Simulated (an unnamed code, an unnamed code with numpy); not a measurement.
# WO3: band edges against volume, part 3 of 3

How does the volume move the gap of WO3? The cell was relaxed beforehand at this level; its volume lies 0.5 % under that of the starting entry.

unnamed code; DFT PBEsol, scalar-relativistic, plane waves, PAW.

So far, gap on the ground-state mesh (eV): step 2 (tighter thresholds) 0.582; step 4 (band mesh and path, V/V0 1.06) 0.508; step 5 (effective masses, V/V0 1.06) 0.508; step 8 (curvature at the band edges, V/V0 1.03) 0.544; step 11 (curvature at the band edges, V/V0 0.97) 0.620.

### Step 13. Band mesh and path, V/V0 0.94

Contents of input.yaml:

```yaml
crystal:
  lattice:
    - [3.7217793719, 0.0, 0.0]
    - [0.0, 3.7217793719, 0.0]
    - [0.0, 0.0, 3.7217793719]
  atoms:
    - { symbol: W, position: [0.0, 0.0, 0.0] }
    - { symbol: O, position: [0.0, 0.0, 0.5] }
    - { symbol: O, position: [0.0, 0.5, 0.0] }
    - { symbol: O, position: [0.5, 0.0, 0.0] }
kpoints:
  mp_grid: { grid: [10, 10, 10] }
  band_path:
    path:
      - [[0.0, 0.0, 0.0], [0.0, 0.5, 0.0], [0.5, 0.5, 0.0], [0.0, 0.0, 0.0], [0.5, 0.5, 0.5], [0.0, 0.5, 0.0]]
      - [[0.5, 0.5, 0.5], [0.5, 0.5, 0.0]]
    npoints: 8
hamiltonian:
  xc: pbesol
scf:
  occupations: { method: gaussian, width: 0.01 }
  n_extra_bands: 10
output:
  eigenvalues: true
  boltztrap: { nscf_kmesh: [12, 12, 12] }
checkpoint:
  read: start.run
  write: ck
  compress: false
  write_wavefunctions: false
  write_every: 100000
```

Started as:

```sh
$ dft run input.yaml --threads 4 --pin off --max-ram 8192MiB --backend cpu --events-out ev --progress --plain --runs-dir out
```

Numbers of over 12 decimals in the logs are rounded to 6 here.

Log:

```text
[...]
Crystal: 4 atoms, lattice volume = 51.553 Å³
Basis set: ecut = 420 eV, 1021 PW (Γ)
Bands: 26, of which v1, the nominal top of the filled ones, is band 16 counted from 1 (15 counted from 0)
Symmetry: 48 space group operations
[...]
k-points: 56 of 1000
[...]
--- Band table (eV; the first three rows and the last of 56) ---
  k-point 0: bands = [... 12 lower, 5.5792, 5.8382, 5.8382, 5.8382, 7.5424, 7.5424, 7.5424, 13.3255, ... 6 higher]
  k-point 1: bands = [... 12 lower, 5.4303, 5.5457, 5.7782, 5.7782, 7.5486, 8.1123, 8.1123, 13.3268, ... 6 higher]
  k-point 2: bands = [... 12 lower, 4.8267, 5.4578, 5.7692, 5.7692, 7.5649, 9.1829, 9.1829, 13.3304, ... 6 higher]
  k-point 55: bands = [... 12 lower, 1.0055, 6.8857, 6.8857, 6.8857, 12.9696, 12.9696, 12.9696, 15.8451, ... 6 higher]
[key lines of the parts left out:]
SCF converged after 2 iterations
Free energy (F): -11939.951453 eV
Fermi energy:    7.214081 eV
```

The job ended after 2.8 s (4 threads of Intel Xeon Platinum 8488C (Sapphire Rapids), shared host; peak memory 0.5 GiB; 9.7 s of CPU time).

Electronic bands along the path, in eV, zero at the Fermi level of the run; v1 is the highest filled band, c1 the lowest empty one:

```
    point     v4     v3     v2     v1    c1    c2    c3
        Γ  -1.64  -1.38  -1.38  -1.38  0.33  0.33  0.33
        X  -2.98  -1.98  -1.44  -1.44  0.39  4.19  4.19
        M  -2.44  -2.44  -2.40  -0.34  4.22  4.22  5.72
        Γ  -1.64  -1.38  -1.38  -1.38  0.33  0.33  0.33
        R  -6.21  -0.33  -0.33  -0.33  5.76  5.76  5.76
        X  -2.98  -1.98  -1.44  -1.44  0.39  4.19  4.19
jump to R  -6.21  -0.33  -0.33  -0.33  5.76  5.76  5.76
        M  -2.44  -2.44  -2.40  -0.34  4.22  4.22  5.72
```

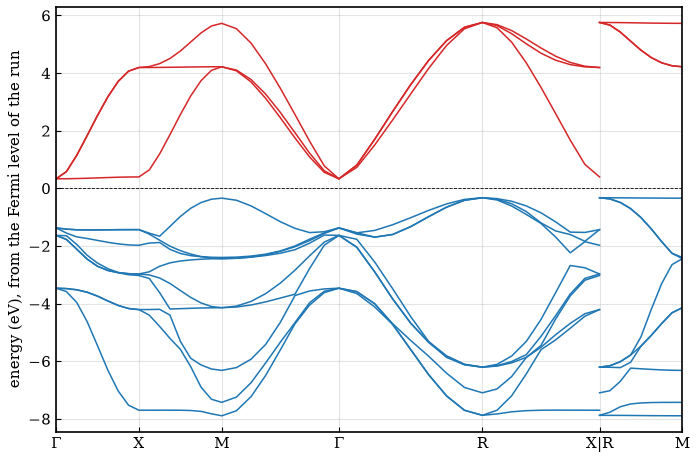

Electronic bands along the path; lines of filled and empty bands in two colours.

The path shows an indirect gap of 0.66 eV (valence top at R, conduction bottom at Γ). The least direct gap is 1.70 eV.

### Step 14. Curvature at the band edges, V/V0 0.94

input.yaml, the sections that differ from step 13:

```yaml
kpoints:
  mp_grid: { grid: [10, 10, 10] }
output:
  eigenvalues: true
  eigenstates:
    kpoints:
      - [0.0, 0.0, 0.0]
      - [0.004738717, 0.0, 0.0]
      - [0.0, 0.004738717, 0.0]
      - [0.0, 0.0, 0.004738717]
      - [0.003350779, 0.003350779, 0.0]
      - [0.003350779, -0.003350779, 0.0]
      - [0.003350779, 0.0, 0.003350779]
      - [0.003350779, 0.0, -0.003350779]
      [... 98 more points cut here ...]
# crystal, hamiltonian, scf, checkpoint: as in step 13
```

Log:

```text
[...]
Crystal: 4 atoms, lattice volume = 51.553 Å³
Basis set: ecut = 420 eV, 1021 PW (Γ)
Bands: 26, of which v1, the nominal top of the filled ones, is band 16 counted from 1 (15 counted from 0)
Symmetry: 48 space group operations
[...]
k-points: 56 of 1000
[...]
--- Band table (eV; the first three rows and the last of 56) ---
  k-point 0: bands = [... 12 lower, 5.5792, 5.8382, 5.8382, 5.8382, 7.5424, 7.5424, 7.5424, 13.3255, ... 6 higher]
  k-point 1: bands = [... 12 lower, 5.4303, 5.5457, 5.7782, 5.7782, 7.5486, 8.1123, 8.1123, 13.3268, ... 6 higher]
  k-point 2: bands = [... 12 lower, 4.8267, 5.4578, 5.7692, 5.7692, 7.5649, 9.1829, 9.1829, 13.3304, ... 6 higher]
  k-point 55: bands = [... 12 lower, 1.0055, 6.8857, 6.8857, 6.8857, 12.9696, 12.9696, 12.9696, 15.8451, ... 6 higher]
[key lines of the parts left out:]
SCF converged after 2 iterations
Free energy (F): -11939.951453 eV
Fermi energy:    7.214081 eV
```

It took 2.3 s on 4 threads; peak memory 0.49 GiB.

At V/V0 = 0.94 the gap is 0.66 eV, from R to Γ, against 0.62 eV (R to Γ) at 0.97.

### Step 15. Another volume, V/V0 0.9

The next volume of the series.

The cell differs from the one that the last finished run ended in (a 3.722 → 3.668 Å, b 3.722 → 3.668 Å, c 3.722 → 3.668 Å).

Contents of input.yaml:

```yaml
crystal:
  lattice:
    - [3.668221143, 0.0, 0.0]
    - [0.0, 3.668221143, 0.0]
    - [0.0, 0.0, 3.668221143]
  atoms:
    - { symbol: W, position: [0.0, 0.0, 0.0] }
    - { symbol: O, position: [0.0, 0.0, 0.5] }
    - { symbol: O, position: [0.0, 0.5, 0.0] }
    - { symbol: O, position: [0.5, 0.0, 0.0] }
kpoints:
  mp_grid: { grid: [10, 10, 10] }
hamiltonian:
  xc: pbesol
scf:
  occupations: { method: gaussian, width: 0.02 }
output:
  forces: true
  stress: true
  eigenvalues: true
```

Log:

```text
[...]
Crystal: 4 atoms, lattice volume = 49.359 Å³
Basis set: ecut = 420 eV, 949 PW (Γ), exchange–correlation on 50×50×50 points (8 copies of the dense FFT grid, shifted against one another)
Bands: 20, of which v1, the nominal top of the filled ones, is band 16 counted from 1 (15 counted from 0)
Symmetry: 48 space group operations
[...]
k-points: 56 of 1000
[...]
P = ⅓ Tr σ = 32.9439 GPa (329.439 kbar)
--- Band table (eV; the first three rows and the last of 56) ---
  k-point 0: bands = [... 12 lower, 6.1182, 6.4772, 6.4772, 6.4772, 8.2182, 8.2182, 8.2182, 14.4246]
  k-point 1: bands = [... 12 lower, 6.0228, 6.0807, 6.4077, 6.4077, 8.2250, 8.8150, 8.8150, 14.5148]
  k-point 2: bands = [... 12 lower, 5.3467, 5.9848, 6.3905, 6.3905, 8.2431, 9.9457, 9.9457, 14.5187]
  k-point 55: bands = [... 12 lower, 1.3201, 7.5086, 7.5086, 7.5086, 13.9937, 13.9937, 13.9937, 16.3579]
[key lines of the parts left out:]
SCF converged after 7 iterations
Free energy (F): -11939.610102 eV
Fermi energy:    7.863444 eV
```

Elapsed: 1.2 s, on 4 threads; peak memory 0.5 GiB.

The run ends at a pressure of 32.94 GPa.

### Step 16. Band mesh and path, V/V0 0.9

input.yaml, the sections that differ from step 15:

```yaml
kpoints:
  mp_grid: { grid: [10, 10, 10] }
  band_path:
    path:
      - [[0.0, 0.0, 0.0], [0.0, 0.5, 0.0], [0.5, 0.5, 0.0], [0.0, 0.0, 0.0], [0.5, 0.5, 0.5], [0.0, 0.5, 0.0]]
      - [[0.5, 0.5, 0.5], [0.5, 0.5, 0.0]]
    npoints: 8
scf:
  occupations: { method: gaussian, width: 0.01 }
  n_extra_bands: 10
output:
  eigenvalues: true
  boltztrap: { nscf_kmesh: [12, 12, 12] }
checkpoint:
  read: start.run
  write: ck
  compress: false
  write_wavefunctions: false
  write_every: 100000
# crystal, hamiltonian: as in step 15
```

Log:

```text
[...]
Crystal: 4 atoms, lattice volume = 49.359 Å³
Basis set: ecut = 420 eV, 949 PW (Γ)
Bands: 26, of which v1, the nominal top of the filled ones, is band 16 counted from 1 (15 counted from 0)
Symmetry: 48 space group operations
[...]
k-points: 56 of 1000
[...]
--- Band table (eV; the first three rows and the last of 56) ---
  k-point 0: bands = [... 12 lower, 6.1182, 6.4771, 6.4771, 6.4771, 8.2183, 8.2183, 8.2183, 14.4245, ... 6 higher]
  k-point 1: bands = [... 12 lower, 6.0227, 6.0807, 6.4076, 6.4076, 8.2252, 8.8152, 8.8152, 14.5145, ... 6 higher]
  k-point 2: bands = [... 12 lower, 5.3466, 5.9847, 6.3904, 6.3904, 8.2433, 9.9458, 9.9458, 14.5183, ... 6 higher]
  k-point 55: bands = [... 12 lower, 1.3200, 7.5085, 7.5085, 7.5085, 13.9939, 13.9939, 13.9939, 16.3577, ... 6 higher]
[key lines of the parts left out:]
SCF converged after 2 iterations
Free energy (F): -11939.609496 eV
Fermi energy:    7.863425 eV
```

Wall time 2.8 s (4 threads); peak memory 0.5 GiB.

### Step 17. Curvature at the band edges, V/V0 0.9

input.yaml, the sections that differ from step 16:

```yaml
kpoints:
  mp_grid: { grid: [10, 10, 10] }
output:
  eigenvalues: true
  eigenstates:
    kpoints:
      - [0.0, 0.0, 0.0]
      - [0.004670524, 0.0, 0.0]
      - [0.0, 0.004670524, 0.0]
      - [0.0, 0.0, 0.004670524]
      - [0.003302559, 0.003302559, 0.0]
      - [0.003302559, -0.003302559, 0.0]
      - [0.003302559, 0.0, 0.003302559]
      - [0.003302559, 0.0, -0.003302559]
      [... 98 more points cut here ...]
# crystal, hamiltonian, scf, checkpoint: as in step 16
```

Log:

```text
[...]
Crystal: 4 atoms, lattice volume = 49.359 Å³
Basis set: ecut = 420 eV, 949 PW (Γ)
Bands: 26, of which v1, the nominal top of the filled ones, is band 16 counted from 1 (15 counted from 0)
Symmetry: 48 space group operations
[...]
k-points: 56 of 1000
[...]
--- Band table (eV; the first three rows and the last of 56) ---
  k-point 0: bands = [... 12 lower, 6.1182, 6.4771, 6.4771, 6.4771, 8.2183, 8.2183, 8.2183, 14.4245, ... 6 higher]
  k-point 1: bands = [... 12 lower, 6.0227, 6.0807, 6.4076, 6.4076, 8.2252, 8.8152, 8.8152, 14.5145, ... 6 higher]
  k-point 2: bands = [... 12 lower, 5.3466, 5.9847, 6.3904, 6.3904, 8.2433, 9.9458, 9.9458, 14.5183, ... 6 higher]
  k-point 55: bands = [... 12 lower, 1.3200, 7.5085, 7.5085, 7.5085, 13.9939, 13.9939, 13.9939, 16.3577, ... 6 higher]
[key lines of the parts left out:]
SCF converged after 2 iterations
Free energy (F): -11939.609496 eV
Fermi energy:    7.863425 eV
```

The job ended after 2.5 s (4 threads; peak memory 0.49 GiB).

At V/V0 = 0.9 the gap is 0.71 eV, from R to Γ, against 0.66 eV (R to Γ) at 0.94.

### Step 18. Another volume, V/V0 0.85

The next volume of the series.

The cell differs from the one that the last finished run ended in (a 3.668 → 3.599 Å, b 3.668 → 3.599 Å, c 3.668 → 3.599 Å).

Contents of input.yaml:

```yaml
crystal:
  lattice:
    - [3.5989928333, 0.0, 0.0]
    - [0.0, 3.5989928333, 0.0]
    - [0.0, 0.0, 3.5989928333]
  atoms:
    - { symbol: W, position: [0.0, 0.0, 0.0] }
    - { symbol: O, position: [0.0, 0.0, 0.5] }
    - { symbol: O, position: [0.0, 0.5, 0.0] }
    - { symbol: O, position: [0.5, 0.0, 0.0] }
kpoints:
  mp_grid: { grid: [10, 10, 10] }
hamiltonian:
  xc: pbesol
scf:
  occupations: { method: gaussian, width: 0.02 }
output:
  forces: true
  stress: true
  eigenvalues: true
  write_density: true
  write_potential: true
  elf: true
  volumetric_format: npy
```

Log:

```text
[...]
Crystal: 4 atoms, lattice volume = 46.617 Å³
Basis set: ecut = 420 eV, 925 PW (Γ), exchange–correlation on 50×50×50 points (8 copies of the dense FFT grid, shifted against one another)
Bands: 20, of which v1, the nominal top of the filled ones, is band 16 counted from 1 (15 counted from 0)
Symmetry: 48 space group operations
[...]
k-points: 56 of 1000
[...]
P = ⅓ Tr σ = 57.6131 GPa (576.131 kbar)
--- Band table (eV; the first three rows and the last of 56) ---
  k-point 0: bands = [... 12 lower, 6.8570, 7.3878, 7.3878, 7.3878, 9.1412, 9.1412, 9.1412, 15.3422]
  k-point 1: bands = [... 12 lower, 6.8148, 6.8647, 7.3116, 7.3116, 9.1491, 9.7763, 9.7763, 15.5367]
  k-point 2: bands = [... 12 lower, 6.0754, 6.7068, 7.2834, 7.2834, 9.1698, 10.9902, 10.9902, 16.0670]
  k-point 55: bands = [... 12 lower, 1.7507, 8.3668, 8.3668, 8.3668, 15.4052, 15.4052, 15.4052, 17.0551]
[key lines of the parts left out:]
SCF converged after 7 iterations
Free energy (F): -11938.844692 eV
Fermi energy:    8.754025 eV
```

Elapsed: 1.7 s, on 4 threads; peak memory 0.5 GiB.

The run ends at a pressure of 57.61 GPa.

### Step 19. Band mesh and path, V/V0 0.85

input.yaml, the sections that differ from step 18:

```yaml
kpoints:
  mp_grid: { grid: [10, 10, 10] }
  band_path:
    path:
      - [[0.0, 0.0, 0.0], [0.0, 0.5, 0.0], [0.5, 0.5, 0.0], [0.0, 0.0, 0.0], [0.5, 0.5, 0.5], [0.0, 0.5, 0.0]]
      - [[0.5, 0.5, 0.5], [0.5, 0.5, 0.0]]
    npoints: 8
scf:
  occupations: { method: gaussian, width: 0.01 }
  n_extra_bands: 10
output:
  eigenvalues: true
  boltztrap: { nscf_kmesh: [12, 12, 12] }
checkpoint:
  read: start.run
  write: ck
  compress: false
  write_wavefunctions: false
  write_every: 100000
# crystal, hamiltonian: as in step 18
```

Log:

```text
[...]
Crystal: 4 atoms, lattice volume = 46.617 Å³
Basis set: ecut = 420 eV, 925 PW (Γ)
Bands: 26, of which v1, the nominal top of the filled ones, is band 16 counted from 1 (15 counted from 0)
Symmetry: 48 space group operations
[...]
k-points: 56 of 1000
[...]
--- Band table (eV; the first three rows and the last of 56) ---
  k-point 0: bands = [... 12 lower, 6.8569, 7.3877, 7.3877, 7.3877, 9.1414, 9.1414, 9.1414, 15.3420, ... 6 higher]
  k-point 1: bands = [... 12 lower, 6.8147, 6.8646, 7.3116, 7.3116, 9.1492, 9.7764, 9.7764, 15.5366, ... 6 higher]
  k-point 2: bands = [... 12 lower, 6.0754, 6.7068, 7.2834, 7.2834, 9.1699, 10.9903, 10.9903, 16.0669, ... 6 higher]
  k-point 55: bands = [... 12 lower, 1.7507, 8.3666, 8.3666, 8.3666, 15.4054, 15.4054, 15.4054, 17.0549, ... 6 higher]
[key lines of the parts left out:]
SCF converged after 2 iterations
Free energy (F): -11938.844058 eV
Fermi energy:    8.754010 eV
```

Wall time 2.7 s (4 threads); peak memory 0.49 GiB; 9 s of CPU time.

### Step 20. Effective masses, V/V0 0.85

input.yaml, the sections that differ from step 19:

```yaml
kpoints:
  mp_grid: { grid: [10, 10, 10] }
output:
  eigenvalues: true
  eigenstates:
    kpoints:
      - [0.0, 0.0, 0.0]
      - [0.00458238, 0.0, 0.0]
      - [0.0, 0.00458238, 0.0]
      - [0.0, 0.0, 0.00458238]
      - [0.003240232, 0.003240232, 0.0]
      - [0.003240232, -0.003240232, 0.0]
      - [0.003240232, 0.0, 0.003240232]
      - [0.003240232, 0.0, -0.003240232]
      [... 98 more points cut here ...]
# crystal, hamiltonian, scf, checkpoint: as in step 19
```

Log:

```text
[...]
Crystal: 4 atoms, lattice volume = 46.617 Å³
Basis set: ecut = 420 eV, 925 PW (Γ)
Bands: 26, of which v1, the nominal top of the filled ones, is band 16 counted from 1 (15 counted from 0)
Symmetry: 48 space group operations
[...]
k-points: 56 of 1000
[...]
--- Band table (eV; the first three rows and the last of 56) ---
  k-point 0: bands = [... 12 lower, 6.8569, 7.3877, 7.3877, 7.3877, 9.1414, 9.1414, 9.1414, 15.3420, ... 6 higher]
  k-point 1: bands = [... 12 lower, 6.8147, 6.8646, 7.3116, 7.3116, 9.1492, 9.7764, 9.7764, 15.5366, ... 6 higher]
  k-point 2: bands = [... 12 lower, 6.0754, 6.7068, 7.2834, 7.2834, 9.1699, 10.9903, 10.9903, 16.0669, ... 6 higher]
  k-point 55: bands = [... 12 lower, 1.7507, 8.3666, 8.3666, 8.3666, 15.4054, 15.4054, 15.4054, 17.0549, ... 6 higher]
[key lines of the parts left out:]
SCF converged after 2 iterations
Free energy (F): -11938.844058 eV
Fermi energy:    8.754010 eV
```

The job ended after 2.1 s (4 threads; peak memory 0.49 GiB; 7.3 s of CPU time).

At V/V0 = 0.85 the gap is 0.77 eV, from R to Γ, against 0.71 eV (R to Γ) at 0.9.

### Step 21. The series

This step: DFT PBEsol, scalar-relativistic, plane waves, PAW (unnamed code with numpy post-processing).

Series, by row:

```csv
V/V0,pressure (GPa),gap (eV),VBM,CBM,electron conductivity mass (m_e),hole conductivity mass (m_e)
1.06,-12.63,0.508,R,Γ,0.276,2.06
1.03,-6.84,0.5444,R,Γ,0.274,2.01
0.97,8.07,0.6197,R,Γ,0.271,1.9
0.94,17.57,0.6567,R,Γ,0.269,1.85
0.9,32.94,0.7098,R,Γ,0.268,1.78
0.85,57.61,0.7747,R,Γ,0.264,1.71
```

Gap against pressure:

```
pressure (GPa)  gap (eV)
         -12.6     0.508
          -6.8     0.544
           8.1     0.620
          17.6     0.657
          32.9     0.710
          57.6     0.775
```

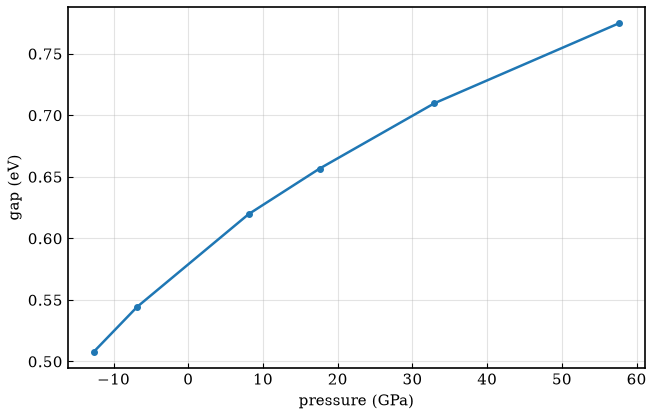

Gap, plotted against pressure.

### Step 22. Summary of results

```json
{"V/V0, first and last": "1.06 and 0.85", "pressure (GPa), first and last": "-12.63 and 57.61", "gap (eV), first and last": "0.508 and 0.7747", "electron conductivity mass (m_e), first and last": "0.276 and 0.264", "hole conductivity mass (m_e), first and last": "2.06 and 1.71"}
```

What this shows: A parabola through the 4 points from -12.6 to 17.6 GPa with the conduction minimum at Γ gives a gap of 0.58 eV and a slope of 5 meV/GPa at zero pressure. The gap opens with pressure over the whole range. A real crystal may change phase within this range. Semilocal functionals usually give gaps that are too small, and light masses that are too light along with them. Spin–orbit coupling is left out, which can shift and split bands of the heavier elements.

[Launcher and loader lines and one remark on files are left out of these logs.]

[Logs are printed without paths, hosts, clocks, repeated set-up lines and the standing remarks that a program may print on its own settings, such as how far it seeks lower states.]

[Hosts, paths, dates, database ids (printed as entryN), source tags and the programs' standing remarks are cut or masked in the printed files.]
